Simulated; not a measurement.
# Counting the atoms in a cell of RbH

RbH (space group Fm3̄m, No. 225), a = 5.924 Å. This is the relaxed structure, by PBEsol.

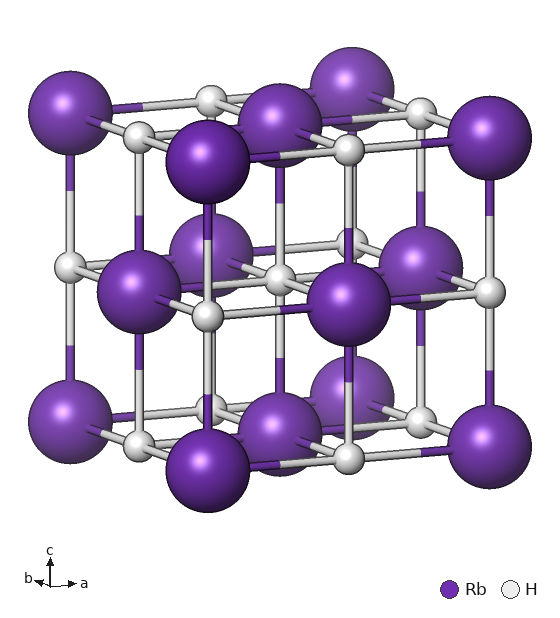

An atom on a face belongs half to this cell, one on an edge a quarter and one at a corner an eighth, since the neighbouring cells share it. That gives:

```
element        place  drawn  share of each  atoms
     Rb  at a corner      8            1/8      1
     Rb    on a face      6            1/2      3
      H   on an edge     12            1/4      3
      H       inside      1              1      1
```

So the cell holds 4 Rb and 4 H, which is four formula units of RbH.

Its volume is 207.90 Å³ and the atoms in it weigh 345.90 u, so the density is 345.90 × 1.6605 / 207.90 = 2.76 g/cm³.

The run (cell relaxation, PBEsol, RbH, 2 atoms, k-mesh 6×6×6, cutoff 420 eV) took 1.3 s on 4 threads of Arm Neoverse V1, shared host.
